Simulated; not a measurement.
# ZrS: shifting one sublattice

This session takes ZrS and sets out to measure how stiffly every S atom is held.

The COD entry's cell or inner coordinates are ideal or old and differ from later refinements, so a difference from it is no clean test against experiment.

Method: DFT PBE, scalar-relativistic, plane waves, PAW.

## 1. The starting structure

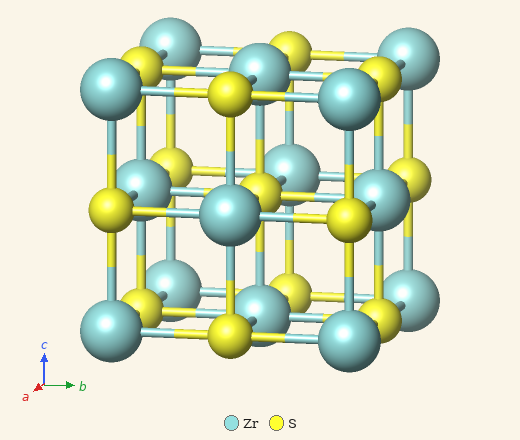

Start, viewed slightly off an axis; zirconium light teal, sulfur yellow. Atoms on the faces are drawn again on the opposite ones. The cell drawn here is the conventional one.

Coordinates:

```cif
data_structure
_symmetry_space_group_name_H-M 'P 1'
_symmetry_Int_Tables_number 1
_cell_length_a 3.7123
_cell_length_b 3.7123
_cell_length_c 3.7123
_cell_angle_alpha 60.000
_cell_angle_beta 60.000
_cell_angle_gamma 60.000
_cell_volume 36.18
loop_
_atom_site_label
_atom_site_type_symbol
_atom_site_fract_x
_atom_site_fract_y
_atom_site_fract_z
_atom_site_occupancy
Zr1 Zr 0.00000 0.00000 0.00000 1
S1 S 0.50000 0.50000 0.50000 1
```

Source of the structure: the Crystallography Open Database.

## 2. Quick check of gap, pressure and forces

Contents of input.yaml:

```yaml
crystal:
  lattice:
    - [0.0, 2.625, 2.625]
    - [2.625, 0.0, 2.625]
    - [2.625, 2.625, 0.0]
  atoms:
    - { symbol: Zr, position: [0.0, 0.0, 0.0] }
    - { symbol: S, position: [0.5, 0.5, 0.5] }
basis:
  ecutwfc: 420
kpoints:
  mp_grid: { grid: [6, 6, 6] }
hamiltonian:
  xc: pbe
scf:
  occupations: { method: gaussian, width: 0.1 }
output:
  forces: true
  stress: true
  eigenvalues: true
```

Launch:

```bash
dft run input.yaml --threads 1 --pin off --max-ram 2560MiB --backend cpu --events-out ev --progress --plain --runs-dir out
```

Log, shortened:

```text
[...]
SCF converged after 6 iterations
Free energy (F): -5088.643810 eV
[...]
E sigma→0 (E₀):  -5088.637188 eV
Entropy (-TS):   -0.013244 eV (-6.622 meV/atom)
Fermi energy:    14.704672 eV
[...]
--- Forces (eV/Å), atoms counted from 1 ---
  atom   1  Zr    -0.00000000     0.00000000     0.00000000
  atom   2  S      0.00000000    -0.00000000     0.00000000
[...]
--- Stress (GPa, compression-positive) ---
       -1.325388      -0.000000       0.000000
       -0.000000      -1.325388      -0.000000
        0.000000       0.000000      -1.325388
  P = ⅓ Tr σ = -1.3254 GPa (-13.254 kbar)
--- Band table (eV; the first three rows and the last of 16) ---
  k-point 0: bands = ["-35.4203", "-13.3851", "-13.3851", "-13.3851", "-1.2465", "11.0657", "11.0657", "11.0657", "13.2567", "13.2567", "13.2567", "13.9250", "13.9250", "16.4692", "21.8062", "26.6891", "26.6891"]
[...]
```

It took 1.3 s on 1 thread of Intel Xeon at 2.70GHz, shared host; peak memory 0.3 GiB.

No relaxation comes first: the listed cell is the starting point.

## 3. The undisturbed cell

Changes to input.yaml since step 2:

```diff
@@ -11,3 +11,3 @@
 kpoints:
-  mp_grid: { grid: [6, 6, 6] }
+  mp_grid: { grid: [8, 8, 8] }
 hamiltonian:
@@ -15,3 +15,3 @@
 scf:
-  occupations: { method: gaussian, width: 0.1 }
+  occupations: { method: gaussian, width: 0.15 }
 output:
```

Launch:

```bash
dft run input.yaml --threads 1 --pin off --max-ram 2560MiB --backend cpu --events-out ev --progress --plain --runs-dir out
```

Log, shortened:

```text
Warning: RAYON_NUM_THREADS=1 ignored (pool sized by the plan → 1); use --threads N
[...]
Pseudopotentials: kind: paw
Pseudopotential: Zr, paw, valence charge 12, recommended cutoff 420 eV (normal), Zr.paw
Pseudopotential: S, paw, valence charge 6, recommended cutoff 420 eV (normal), S.paw
Functional definition: PBE
[...]
Crystal: 2 atoms, lattice volume = 36.176 Å³
Basis set: ecut = 420 eV, 725 PW (Γ), exchange–correlation on 50×50×50 points (8 copies of the dense FFT grid, shifted against one another)
Bands: 13, of which v1, the nominal top of the filled ones, is band 9 counted from 1 (8 counted from 0)
Symmetry: 48 space group operations
Space group: Fm-3m (ITA 225), of the structure as read, at distance tolerance 3.3e-5 Å
k-points: 29 of 512
[...]
SCF iter   1: F=—  HF=-5088.686368 eV  |F-HF|=—  |Δ(HF+E_count)|=         —  Δρ=1.28e-3  dr2=1.68e-4  ethr=1.77e-3  ⟨swp⟩=5.2  Hψ=4652  notcnv=0
[...]
SCF iter   6: F=-5088.684706 eV  HF=-5088.684706 eV  |F-HF|=9.06e-9  |Δ(HF+E_count)|=   3.43e-9  Δρ=6.26e-6  dr2=1.78e-8  ethr=3.17e-10  ⟨swp⟩=5.3  Hψ=2066  notcnv=0
[...]
SCF converged after 6 iterations
Free energy (F): -5088.684706 eV
[...]
E sigma→0 (E₀):  -5088.677392 eV
Entropy (-TS):   -0.014628 eV (-7.314 meV/atom)
Fermi energy:    14.673062 eV
[...]
--- Forces (eV/Å), atoms counted from 1 ---
  atom   1  Zr    -0.00000000     0.00000000     0.00000000
  atom   2  S      0.00000000    -0.00000000     0.00000000
[...]
--- Stress (GPa, compression-positive) ---
       -1.711591      -0.000000      -0.000000
       -0.000000      -1.711591       0.000000
       -0.000000      -0.000000      -1.711591
  P = ⅓ Tr σ = -1.7116 GPa (-17.116 kbar)
--- Band table (eV; the first three rows and the last of 29) ---
  k-point 0: bands = ["-35.3674", "-13.3368", "-13.3368", "-13.3368", "-1.2569", "11.0546", "11.0546", "11.0546", "13.2747", "13.2747", "13.2747", "13.9467", "13.9467", "16.4695", "21.8138", "26.7001", "26.7001"]
[...]
```

It took 2.1 s on 1 thread of Intel Xeon at 2.70GHz, shared host; peak memory 0.32 GiB.

The reference gives a free energy of -5088.6847 eV, pressure -1.71 GPa, largest force 0.000 eV/Å and gap on the mesh none (metal).

## 4. Next: shifting one sublattice

Every S atom is moved by x along the Cartesian unit vector (0.000, -0.707, -0.707); the cell and all other atoms stay fixed. Forces below are components along that vector, summed over the moved atoms.

## 5. Point x = -0.300 Å

Changes to input.yaml since step 3:

```diff
@@ -7,3 +7,3 @@
     - { symbol: Zr, position: [0.0, 0.0, 0.0] }
-    - { symbol: S, position: [0.5, 0.5, 0.5] }
+    - { symbol: S, position: [0.5808122036, 0.5, 0.5] }
 basis:
```

Launch:

```bash
dft run input.yaml --threads 1 --pin off --max-ram 2560MiB --backend cpu --events-out ev --progress --plain --runs-dir out
```

Log, shortened:

```text
Warning: RAYON_NUM_THREADS=1 ignored (pool sized by the plan → 1); use --threads N
[...]
[... 4 set-up lines as earlier in the session ...]
[...]
Crystal: 2 atoms, lattice volume = 36.176 Å³
Basis set: ecut = 420 eV, 725 PW (Γ), exchange–correlation on 50×50×50 points (8 copies of the dense FFT grid, shifted against one another)
Bands: 13, of which v1, the nominal top of the filled ones, is band 9 counted from 1 (8 counted from 0)
Symmetry: 4 space group operations
Space group: Imm2 (ITA 44), of the structure as read, at distance tolerance 3.3e-5 Å
k-points: 95 of 512 (time reversal used)
[...]
SCF iter   1: F=—  HF=-5088.437282 eV  |F-HF|=—  |Δ(HF+E_count)|=         —  Δρ=2.34e-3  dr2=1.25e-3  ethr=1.77e-3  ⟨swp⟩=5.7  Hψ=15681  notcnv=0
[...]
SCF iter   6: F=-5088.435318 eV  HF=-5088.435318 eV  |F-HF|=5.36e-10  |Δ(HF+E_count)|=   2.22e-8  Δρ=3.41e-6  dr2=3.50e-9  ethr=5.56e-10  ⟨swp⟩=7.0  Hψ=6609  notcnv=0
[...]
SCF converged after 6 iterations
Free energy (F): -5088.435318 eV
[...]
E sigma→0 (E₀):  -5088.425199 eV
Entropy (-TS):   -0.020238 eV (-10.119 meV/atom)
Fermi energy:    14.489674 eV
[...]
--- Forces (eV/Å), atoms counted from 1 ---
  atom   1  Zr     0.00000000     1.24113271     1.24113271
  atom   2  S      0.00000000    -1.24114348    -1.24114348
[...]
--- Stress (GPa, compression-positive) ---
       -2.917099       0.000000      -0.000000
        0.000000       6.998997      -2.618349
       -0.000000      -2.618349       6.998997
  P = ⅓ Tr σ = 3.6936 GPa (36.936 kbar)
--- Band table (eV; the first three rows and the last of 95) ---
  k-point 0: bands = ["-35.3089", "-13.3151", "-13.3126", "-13.2917", "-1.2441", "10.4025", "10.4611", "10.5217", "13.2190", "13.7037", "14.0517", "14.5255", "14.8192", "16.3321", "21.3030", "26.6140", "26.8750"]
[...]
```

Run time: 7 s. Hardware: 1 thread of Intel Xeon at 2.70GHz, shared host; peak memory 0.38 GiB.

## 6. Point x = 0.225 Å

Changes to input.yaml since step 5:

```diff
@@ -7,3 +7,3 @@
     - { symbol: Zr, position: [0.0, 0.0, 0.0] }
-    - { symbol: S, position: [0.5808122036, 0.5, 0.5] }
+    - { symbol: S, position: [0.4393908473, 0.5, 0.5] }
 basis:
```

Launch:

```bash
dft run input.yaml --threads 1 --pin off --max-ram 2560MiB --backend cpu --events-out ev --progress --plain --runs-dir out
```

Log, shortened:

```text
[...]
SCF converged after 6 iterations
Free energy (F): -5088.548848 eV
[...]
E sigma→0 (E₀):  -5088.538327 eV
Entropy (-TS):   -0.021042 eV (-10.521 meV/atom)
Fermi energy:    14.567763 eV
[...]
--- Forces (eV/Å), atoms counted from 1 ---
  atom   1  Zr     0.00000000    -0.91427716    -0.91427716
  atom   2  S      0.00000000     0.91425606     0.91425606
[...]
--- Stress (GPa, compression-positive) ---
       -2.191516       0.000000      -0.000000
        0.000000       3.127568      -1.542525
       -0.000000      -1.542525       3.127568
  P = ⅓ Tr σ = 1.3545 GPa (13.545 kbar)
--- Band table (eV; the first three rows and the last of 95) ---
  k-point 0: bands = ["-35.3277", "-13.3201", "-13.3159", "-13.3043", "-1.2489", "10.6419", "10.6820", "10.7177", "13.2455", "13.5921", "13.7558", "14.2478", "14.4784", "16.3905", "21.5161", "26.6483", "26.8003"]
[...]
```

Wall time 7.8 s (1 thread of Intel Xeon at 2.70GHz, shared host); peak memory 0.38 GiB.

## 7. Point x = -0.150 Å

Changes to input.yaml since step 6:

```diff
@@ -7,3 +7,3 @@
     - { symbol: Zr, position: [0.0, 0.0, 0.0] }
-    - { symbol: S, position: [0.4393908473, 0.5, 0.5] }
+    - { symbol: S, position: [0.5404061018, 0.5, 0.5] }
 basis:
```

Launch:

```bash
dft run input.yaml --threads 1 --pin off --max-ram 2560MiB --backend cpu --events-out ev --progress --plain --runs-dir out
```

Log, shortened:

```text
Warning: RAYON_NUM_THREADS=1 ignored (pool sized by the plan → 1); use --threads N
[...]
[... 4 set-up lines as earlier in the session ...]
[...]
Crystal: 2 atoms, lattice volume = 36.176 Å³
Basis set: ecut = 420 eV, 725 PW (Γ), exchange–correlation on 50×50×50 points (8 copies of the dense FFT grid, shifted against one another)
Bands: 13, of which v1, the nominal top of the filled ones, is band 9 counted from 1 (8 counted from 0)
[... 2 set-up lines as earlier in the session ...]
k-points: 95 of 512 (time reversal used)
[...]
SCF iter   1: F=—  HF=-5088.629241 eV  |F-HF|=—  |Δ(HF+E_count)|=         —  Δρ=1.60e-3  dr2=4.06e-4  ethr=1.77e-3  ⟨swp⟩=5.5  Hψ=15394  notcnv=0
[...]
SCF iter   6: F=-5088.627591 eV  HF=-5088.627591 eV  |F-HF|=2.89e-8  |Δ(HF+E_count)|=   3.06e-8  Δρ=1.11e-5  dr2=5.00e-8  ethr=5.56e-10  ⟨swp⟩=6.9  Hψ=6217  notcnv=0
[...]
SCF converged after 6 iterations
Free energy (F): -5088.627591 eV
[...]
E sigma→0 (E₀):  -5088.619033 eV
Entropy (-TS):   -0.017117 eV (-8.558 meV/atom)
Fermi energy:    14.628401 eV
[...]
--- Forces (eV/Å), atoms counted from 1 ---
  atom   1  Zr     0.00000000     0.57060277     0.57060277
  atom   2  S      0.00000000    -0.57058572    -0.57058572
[...]
--- Stress (GPa, compression-positive) ---
       -1.833130       0.000000      -0.000000
        0.000000       0.372209      -0.754218
       -0.000000      -0.754218       0.372209
  P = ⅓ Tr σ = -0.3629 GPa (-3.629 kbar)
--- Band table (eV; the first three rows and the last of 95) ---
  k-point 0: bands = ["-35.3454", "-13.3256", "-13.3237", "-13.3177", "-1.2532", "10.8506", "10.8727", "10.8884", "13.2634", "13.4523", "13.5079", "14.0673", "14.2006", "16.4340", "21.6783", "26.6763", "26.7461"]
[...]
```

Wall time 9 s (1 thread of Intel Xeon at 2.70GHz, shared host); peak memory 0.38 GiB.

## 8. Point x = 0.075 Å

Changes to input.yaml since step 7:

```diff
@@ -7,3 +7,3 @@
     - { symbol: Zr, position: [0.0, 0.0, 0.0] }
-    - { symbol: S, position: [0.5404061018, 0.5, 0.5] }
+    - { symbol: S, position: [0.4797969491, 0.5, 0.5] }
 basis:
```

Launch:

```bash
dft run input.yaml --threads 1 --pin off --max-ram 2560MiB --backend cpu --events-out ev --progress --plain --runs-dir out
```

Log, shortened:

```text
Warning: RAYON_NUM_THREADS=1 ignored (pool sized by the plan → 1); use --threads N
[...]
[... 4 set-up lines as earlier in the session ...]
[...]
Crystal: 2 atoms, lattice volume = 36.176 Å³
Basis set: ecut = 420 eV, 725 PW (Γ), exchange–correlation on 50×50×50 points (8 copies of the dense FFT grid, shifted against one another)
Bands: 13, of which v1, the nominal top of the filled ones, is band 9 counted from 1 (8 counted from 0)
[... 2 set-up lines as earlier in the session ...]
k-points: 95 of 512 (time reversal used)
[...]
SCF iter   1: F=—  HF=-5088.672821 eV  |F-HF|=—  |Δ(HF+E_count)|=         —  Δρ=1.37e-3  dr2=2.37e-4  ethr=1.77e-3  ⟨swp⟩=5.5  Hψ=15292  notcnv=0
[...]
SCF iter   6: F=-5088.671191 eV  HF=-5088.671191 eV  |F-HF|=3.11e-9  |Δ(HF+E_count)|=  1.78e-10  Δρ=5.15e-6  dr2=9.35e-9  ethr=3.35e-10  ⟨swp⟩=5.5  Hψ=6854  notcnv=0
[...]
SCF converged after 6 iterations
Free energy (F): -5088.671191 eV
[...]
E sigma→0 (E₀):  -5088.663702 eV
Entropy (-TS):   -0.014978 eV (-7.489 meV/atom)
Fermi energy:    14.662036 eV
[...]
--- Forces (eV/Å), atoms counted from 1 ---
  atom   1  Zr     0.00000000    -0.25989586    -0.25989586
  atom   2  S      0.00000000     0.25989218     0.25989218
[...]
--- Stress (GPa, compression-positive) ---
       -1.749692       0.000000      -0.000000
        0.000000      -1.197044      -0.203923
       -0.000000      -0.203923      -1.197044
  P = ⅓ Tr σ = -1.3813 GPa (-13.813 kbar)
--- Band table (eV; the first three rows and the last of 95) ---
  k-point 0: bands = ["-35.3610", "-13.3332", "-13.3331", "-13.3309", "-1.2562", "10.9992", "11.0057", "11.0097", "13.2723", "13.3258", "13.3367", "13.9747", "14.0133", "16.4605", "21.7795", "26.6938", "26.7119"]
[...]
```

It took 9.7 s on 1 thread of Intel Xeon at 2.70GHz, shared host; peak memory 0.38 GiB.

## 9. At x = 0.263 Å

Changes to input.yaml since step 8:

```diff
@@ -7,3 +7,3 @@
     - { symbol: Zr, position: [0.0, 0.0, 0.0] }
-    - { symbol: S, position: [0.4797969491, 0.5, 0.5] }
+    - { symbol: S, position: [0.4292893219, 0.5, 0.5] }
 basis:
```

Launch:

```bash
dft run input.yaml --threads 1 --pin off --max-ram 2560MiB --backend cpu --events-out ev --progress --plain --runs-dir out
```

Log, shortened:

```text
[...]
SCF converged after 6 iterations
Free energy (F): -5088.496330 eV
[...]
E sigma→0 (E₀):  -5088.485293 eV
Entropy (-TS):   -0.022073 eV (-11.037 meV/atom)
Fermi energy:    14.530451 eV
[...]
--- Forces (eV/Å), atoms counted from 1 ---
  atom   1  Zr     0.00000000    -1.06615647    -1.06615647
  atom   2  S      0.00000000     1.06615353     1.06615353
[...]
--- Stress (GPa, compression-positive) ---
       -2.481564       0.000000      -0.000000
        0.000000       4.931309      -2.054510
       -0.000000      -2.054510       4.931309
  P = ⅓ Tr σ = 2.4604 GPa (24.604 kbar)
--- Band table (eV; the first three rows and the last of 95) ---
  k-point 0: bands = ["-35.3187", "-13.3172", "-13.3138", "-13.2987", "-1.2466", "10.5252", "10.5741", "10.6211", "13.2332", "13.6518", "13.8985", "14.3753", "14.6423", "16.3627", "21.4152", "26.6321", "26.8347"]
[...]
```

It took 6.2 s on 1 thread of Intel Xeon at 2.70GHz, shared host; peak memory 0.38 GiB.

## 10. x = 0.188 Å

Changes to input.yaml since step 9:

```diff
@@ -7,3 +7,3 @@
     - { symbol: Zr, position: [0.0, 0.0, 0.0] }
-    - { symbol: S, position: [0.4292893219, 0.5, 0.5] }
+    - { symbol: S, position: [0.4494923728, 0.5, 0.5] }
 basis:
```

Launch:

```bash
dft run input.yaml --threads 1 --pin off --max-ram 2560MiB --backend cpu --events-out ev --progress --plain --runs-dir out
```

Log, shortened:

```text
[...]
SCF converged after 6 iterations
Free energy (F): -5088.592852 eV
[...]
E sigma→0 (E₀):  -5088.583554 eV
Entropy (-TS):   -0.018597 eV (-9.298 meV/atom)
Fermi energy:    14.601954 eV
[...]
--- Forces (eV/Å), atoms counted from 1 ---
  atom   1  Zr     0.00000000    -0.74194575    -0.74194575
  atom   2  S      0.00000000     0.74192253     0.74192253
[...]
--- Stress (GPa, compression-positive) ---
       -1.959552       0.000000      -0.000000
        0.000000       1.589570      -1.108261
       -0.000000      -1.108261       1.589570
  P = ⅓ Tr σ = 0.4065 GPa (4.065 kbar)
--- Band table (eV; the first three rows and the last of 95) ---
  k-point 0: bands = ["-35.3366", "-13.3229", "-13.3193", "-13.3106", "-1.2513", "10.7515", "10.7825", "10.8077", "13.2557", "13.5241", "13.6244", "14.1452", "14.3299", "16.4143", "21.6043", "26.6632", "26.7707"]
[...]
```

It took 6 s on 1 thread of Intel Xeon at 2.70GHz, shared host; peak memory 0.38 GiB.

## 11. x = 0.113 Å

Changes to input.yaml since step 10:

```diff
@@ -7,3 +7,3 @@
     - { symbol: Zr, position: [0.0, 0.0, 0.0] }
-    - { symbol: S, position: [0.4494923728, 0.5, 0.5] }
+    - { symbol: S, position: [0.4696954237, 0.5, 0.5] }
 basis:
```

Launch:

```bash
dft run input.yaml --threads 1 --pin off --max-ram 2560MiB --backend cpu --events-out ev --progress --plain --runs-dir out
```

Log, shortened:

```text
[...]
SCF converged after 6 iterations
Free energy (F): -5088.653531 eV
[...]
E sigma→0 (E₀):  -5088.645624 eV
Entropy (-TS):   -0.015813 eV (-7.907 meV/atom)
Fermi energy:    14.647649 eV
[...]
--- Forces (eV/Å), atoms counted from 1 ---
  atom   1  Zr     0.00000000    -0.40896099    -0.40896099
  atom   2  S      0.00000000     0.40894839     0.40894839
[...]
--- Stress (GPa, compression-positive) ---
       -1.783348       0.000000      -0.000000
        0.000000      -0.547338      -0.449345
       -0.000000      -0.449345      -0.547338
  P = ⅓ Tr σ = -0.9593 GPa (-9.593 kbar)
--- Band table (eV; the first three rows and the last of 95) ---
  k-point 0: bands = ["-35.3539", "-13.3292", "-13.3288", "-13.3248", "-1.2550", "10.9346", "10.9482", "10.9570", "13.2689", "13.3833", "13.4105", "14.0116", "14.0937", "16.4494", "21.7370", "26.6865", "26.7264"]
[...]
```

It took 5.7 s on 1 thread of Intel Xeon at 2.70GHz, shared host; peak memory 0.38 GiB.

## 12. At x = 0.037 Å

Changes to input.yaml since step 11:

```diff
@@ -7,3 +7,3 @@
     - { symbol: Zr, position: [0.0, 0.0, 0.0] }
-    - { symbol: S, position: [0.4696954237, 0.5, 0.5] }
+    - { symbol: S, position: [0.4898984746, 0.5, 0.5] }
 basis:
```

Launch:

```bash
dft run input.yaml --threads 1 --pin off --max-ram 2560MiB --backend cpu --events-out ev --progress --plain --runs-dir out
```

Log, shortened:

```text
Warning: RAYON_NUM_THREADS=1 ignored (pool sized by the plan → 1); use --threads N
[...]
[... 4 set-up lines as earlier in the session ...]
[...]
Crystal: 2 atoms, lattice volume = 36.176 Å³
Basis set: ecut = 420 eV, 725 PW (Γ), exchange–correlation on 50×50×50 points (8 copies of the dense FFT grid, shifted against one another)
Bands: 13, of which v1, the nominal top of the filled ones, is band 9 counted from 1 (8 counted from 0)
[... 2 set-up lines as earlier in the session ...]
k-points: 95 of 512 (time reversal used)
[...]
SCF iter   1: F=—  HF=-5088.683010 eV  |F-HF|=—  |Δ(HF+E_count)|=         —  Δρ=1.30e-3  dr2=1.86e-4  ethr=1.77e-3  ⟨swp⟩=5.4  Hψ=15321  notcnv=0
[...]
SCF iter   6: F=-5088.681374 eV  HF=-5088.681374 eV  |F-HF|=2.36e-11  |Δ(HF+E_count)|=   3.54e-9  Δρ=3.20e-6  dr2=3.85e-9  ethr=1.67e-10  ⟨swp⟩=4.9  Hψ=6503  notcnv=0
[...]
SCF converged after 6 iterations
Free energy (F): -5088.681374 eV
[...]
E sigma→0 (E₀):  -5088.674042 eV
Entropy (-TS):   -0.014663 eV (-7.332 meV/atom)
Fermi energy:    14.670442 eV
[...]
--- Forces (eV/Å), atoms counted from 1 ---
  atom   1  Zr     0.00000000    -0.12617577    -0.12617577
  atom   2  S      0.00000000     0.12617685     0.12617685
[...]
--- Stress (GPa, compression-positive) ---
       -1.721990       0.000000      -0.000000
        0.000000      -1.584151      -0.051194
       -0.000000      -0.051194      -1.584151
  P = ⅓ Tr σ = -1.6301 GPa (-16.301 kbar)
--- Band table (eV; the first three rows and the last of 95) ---
  k-point 0: bands = ["-35.3658", "-13.3359", "-13.3359", "-13.3352", "-1.2568", "11.0404", "11.0421", "11.0431", "13.2741", "13.2879", "13.2904", "13.9536", "13.9636", "16.4672", "21.8052", "26.6984", "26.7030"]
[...]
```

Wall time 6.4 s (1 thread of Intel Xeon at 2.70GHz, shared host); peak memory 0.38 GiB.

## 13. Results of the scan

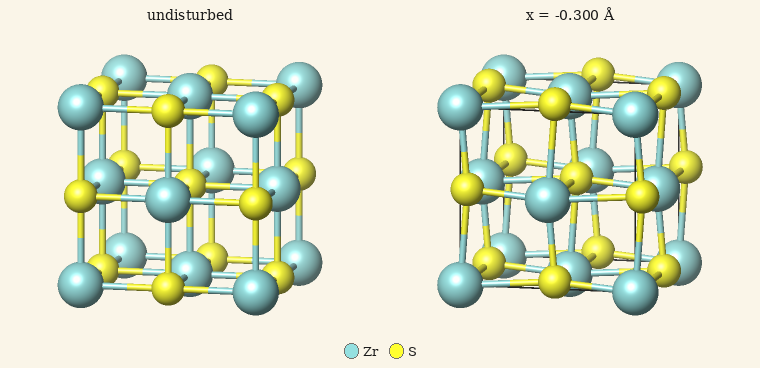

The undisturbed cell and the costliest point of the scan, at one scale, with neighbouring cells.

Collected from the runs (energy zero: the undisturbed cell):

```
 x (Å)  ΔE (meV/cell)  force on the moved atoms (eV/Å)  pressure (GPa)
-0.300          249.4                            1.755             3.7
-0.150           57.1                            0.807            -0.4
 0.000            0.0                            0.000            -1.7
 0.037            3.3                           -0.178            -1.6
 0.075           13.5                           -0.368            -1.4
 0.113           31.2                           -0.578            -1.0
 0.188           91.9                           -1.049             0.4
 0.225          135.9                           -1.293             1.4
 0.263          188.4                           -1.508             2.5
```

Not run, since symmetry makes them alike: 0.300 repeats -0.300, -0.225 repeats 0.225, 0.150 repeats -0.150, -0.075 repeats 0.075. Energy, pressure and gap are the same there.

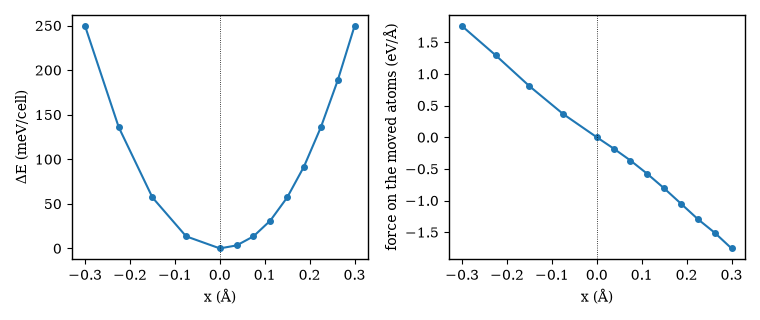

ΔE and force on the moved atoms along the scan; points alike by symmetry are filled in.

## 14. What came out

| quantity | value |
| --- | --- |
| force constant along x, from the points at -0.150, 0 and 0.037 Å | 4.88 eV/Å² |

What this shows: Cutoff, mesh or smearing here differ from converged choices, so read the numbers with care. Near the site the force constant is 4.88 eV/Å². The step of 0.15 Å is wide, so anharmonic terms mix in. No sampled point lies below the undisturbed cell.
